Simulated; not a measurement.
# Run report: HF, geometry relaxation

System: HF.
Method: RKS PBE0-D4/def2-TZVP.

Figures and captions count atoms from 1; the log counts them from 0 in places.

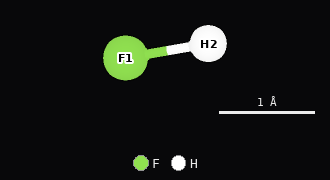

The structure as given in the input (ball-and-stick view, seen at a tilt; atoms are numbered from 1 in the order of the input).

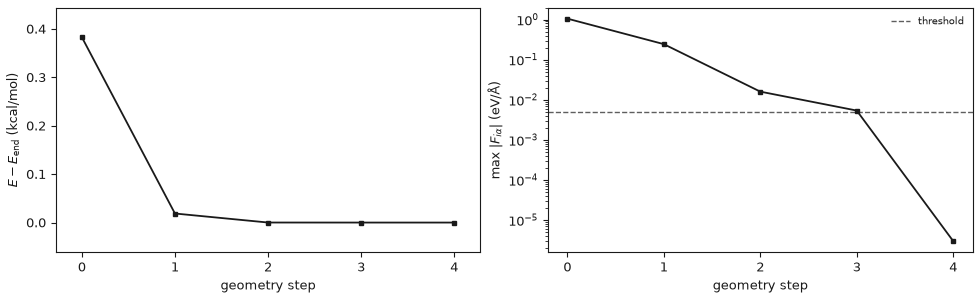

Progress of the relaxation, step by step (the first geometry is step 0 here and step 1 in the log). After 4 geometry steps the energy has fallen by 0.38 kcal/mol. The largest force component goes from 1.1 to under 0.0001 eV/Å. The largest moves after the best rigid fit, 0.012 Å, are those of F1 and H2. By element the largest moves are F 0.012 Å, H 0.012 Å. Among the contacts that change: F1–H2 0.944 → 0.920 Å. (Atoms are counted from 1 in the order of the input.)

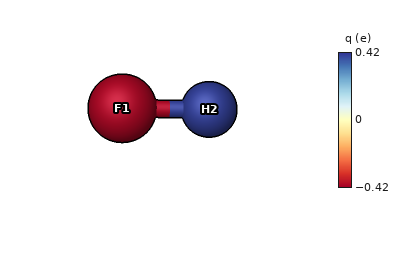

Mulliken charges, as the colour of each atom (ball-and-stick view, seen on its broad side; atoms are numbered from 1 in the order of the input). By element: F −0.40 and H +0.40 e.

The input that produced these results follows, with the program's output.

### The input
```yaml
crystal:
  periodic: [false, false, false]
  atoms:
    - {symbol: F, position_ang: [0.697033, -2.026331, -2.739721]}
    - {symbol: H, position_ang: [0.507160, -1.478108, -1.994892]}
basis:
  gaussian: {orbitals: def2-TZVP}
hamiltonian: {xc: pbe0, dispersion: d4}
relax: {f_tol: 0.005, max_steps: 200}
```

Launched with:
```bash
dft run in.yaml --threads 4 --pin off --events-out ev --progress --plain --max-ram 9574MiB
```

### The program's output
```
Functional definition: PBE0
  name "PBE0"
  cite "Adamo & Barone, J. Chem. Phys. 110, 6158 (1999) doi:10.1063/1.478522"
  cite "Perdew, Burke & Ernzerhof, Phys. Rev. Lett. 77, 3865 (1996) doi:10.1103/PhysRevLett.77.3865"
  parent pbe
  parameter a = 0.25
  parameter kappa = 0.804
  parameter beta = 0.06672455060314922
  exchange = (1 - a)*pbe_x(kappa = kappa, mu = beta*pi^2/3) + a*exact_x
  correlation = pbe_c(beta = beta)
200 factors; their error is unknown
mean field evaluation 1: about -2730.4015 eV, gradient 3.1e1 eV
mean field evaluation 2: about -2729.0494 eV, gradient 4.6e1 eV
mean field evaluation 4: about -2731.7724 eV, gradient 1.4e-1 eV
mean field evaluation 8: about -2731.7851 eV, gradient 1.1e-2 eV
mean field -2731.78508911 eV, -100.3912503542 hartree, gradient 6.8e-6 eV, S^2 0.000000; 0 other end points of the search recorded, 0 dependent functions left out
the calculation of the forces begins
reference -2731.78509789 eV, -100.3912506769 hartree; 5, 5 occupied and 32, 32 virtual orbitals, 200 factors
relax step   1: F+E_penalty+E_count = -2731.78661028 eV  Δ(F+E_penalty+E_count) = +0.000e0 eV  max|allowed force component| = 1.057e0 eV/Å  Δτ_max = 0.0000 Å  (21 SCF iters, accepted)
these checks for a lower state are left out or cut short: starts, cluster_reference, orbital_swaps, neighbouring_geometries, increment
200 factors; their error is unknown
mean field evaluation 16: about -2731.7882 eV, gradient 3.8e-3 eV
mean field -2731.80088722 eV, -100.3918309240 hartree, gradient 2.4e-5 eV, S^2 0.000000; 0 other end points of the search recorded, 0 dependent functions left out
the calculation of the forces begins
reference -2731.80089573 eV, -100.3918312369 hartree; 5, 5 occupied and 32, 32 virtual orbitals, 200 factors
relax step   2: F+E_penalty+E_count = -2731.80240221 eV  Δ(F+E_penalty+E_count) = -1.579e-2 eV  max|allowed force component| = 2.445e-1 eV/Å  Δτ_max = 0.0094 Å  (25 SCF iters, accepted)
these checks for a lower state are left out or cut short: starts, cluster_reference, orbital_swaps, neighbouring_geometries, increment
200 factors; their error is unknown
mean field -2731.80169670 eV, -100.3918606719 hartree, gradient 2.5e-5 eV, S^2 0.000000; 0 other end points of the search recorded, 0 dependent functions left out
the calculation of the forces begins
reference -2731.80170513 eV, -100.3918609817 hartree; 5, 5 occupied and 32, 32 virtual orbitals, 200 factors
relax step   3: F+E_penalty+E_count = -2731.80320988 eV  Δ(F+E_penalty+E_count) = -8.077e-4 eV  max|allowed force component| = 1.600e-2 eV/Å  Δτ_max = 0.0028 Å  (25 SCF iters, accepted)
these checks for a lower state are left out or cut short: starts, cluster_reference, orbital_swaps, neighbouring_geometries, increment
200 factors; their error is unknown
mean field evaluation 32: about -2731.7890 eV, gradient 2.0e-5 eV
mean field -2731.80169955 eV, -100.3918607766 hartree, gradient 2.5e-5 eV, S^2 0.000000; 0 other end points of the search recorded, 0 dependent functions left out
the calculation of the forces begins
reference -2731.80170798 eV, -100.3918610867 hartree; 5, 5 occupied and 32, 32 virtual orbitals, 200 factors
relax step   4: F+E_penalty+E_count = -2731.80321288 eV  Δ(F+E_penalty+E_count) = -2.997e-6 eV  max|allowed force component| = 5.392e-3 eV/Å  Δτ_max = 0.0002 Å  (25 SCF iters, accepted)
these checks for a lower state are left out or cut short: starts, cluster_reference, orbital_swaps, neighbouring_geometries, increment
200 factors; their error is unknown
mean field -2731.80169997 eV, -100.3918607921 hartree, gradient 2.5e-5 eV, S^2 0.000000; 0 other end points of the search recorded, 0 dependent functions left out
the calculation of the forces begins
reference -2731.80170840 eV, -100.3918611022 hartree; 5, 5 occupied and 32, 32 virtual orbitals, 200 factors
relax step   5: F+E_penalty+E_count = -2731.80321326 eV  Δ(F+E_penalty+E_count) = -3.850e-7 eV  max|allowed force component| = 3.464e-6 eV/Å  Δτ_max = 0.0001 Å  (25 SCF iters, accepted)
200 factors; their error is unknown
mean field evaluation 64: about -2731.8017 eV, gradient 1.7e-4 eV
mean field -2731.80169997 eV, -100.3918607921 hartree, gradient 2.5e-5 eV, S^2 0.000000; 1 other end points of the search recorded, 0 dependent functions left out
the calculation of the forces begins
reference -2731.80170840 eV, -100.3918611022 hartree; 5, 5 occupied and 32, 32 virtual orbitals, 200 factors
Total energy: -2731.80322170 eV, -100.3919167147 hartree
Atom 0 at     0.694613    -2.019342    -2.730226 Å, force    -0.000001     0.000003     0.000003 eV/Å
Atom 1 at     0.509580    -1.485097    -2.004387 Å, force     0.000001    -0.000003    -0.000003 eV/Å
Dipole moment:    -0.080610     0.232746     0.316214 e Å
```

### Trajectory as extended XYZ (Å, eV, eV/Å), 5 frames, from step=1 to step=5
```
2
Properties=species:S:1:pos:R:3:forces:R:3 step=1 energy=-2731.78661
F     0.6970   -2.0263   -2.7397   -0.2695   0.7782   1.0573
H     0.5072   -1.4781   -1.9949    0.2695  -0.7782  -1.0573
2
Properties=species:S:1:pos:R:3:forces:R:3 step=2 energy=-2731.80240
F     0.6951   -2.0209   -2.7323   -0.0623   0.1799   0.2445
H     0.5091   -1.4836   -2.0023    0.0623  -0.1799  -0.2445
2
Properties=species:S:1:pos:R:3:forces:R:3 step=3 energy=-2731.80321
F     0.6946   -2.0192   -2.7301    0.0041  -0.0118  -0.0160
H     0.5096   -1.4852   -2.0045   -0.0041   0.0118   0.0160
2
Properties=species:S:1:pos:R:3:forces:R:3 step=4 energy=-2731.80321
F     0.6946   -2.0194   -2.7303   -0.0014   0.0040   0.0054
H     0.5096   -1.4851   -2.0043    0.0014  -0.0040  -0.0054
2
Properties=species:S:1:pos:R:3:forces:R:3 step=5 energy=-2731.80321
F     0.6946   -2.0193   -2.7302    0.0000   0.0000   0.0000
H     0.5096   -1.4851   -2.0044    0.0000   0.0000   0.0000
```

### Key numbers

| quantity | value |
| --- | --- |
| outcome | converged |
| total energy | −2731.8032 eV |
| mean-field energy | −2731.8017 eV |
| dispersion energy | −0.0015 eV |
| SCF solution under orbital rotations | stable |
| largest force (length of the vector) at the end | under 0.001 eV/Å |
| dipole moment | 1.93 D |
| hardware | 4 threads of Arm Neoverse V2, 23 GiB of memory available, shared host |
| peak memory | 0.44 GiB |

Run time: the PBE0-D4/def2-TZVP relaxation behind this (2 atoms in its input) took 0.5 s on 4 threads of Arm Neoverse V2. The machine was shared, so the time is rough. The program was a development build.
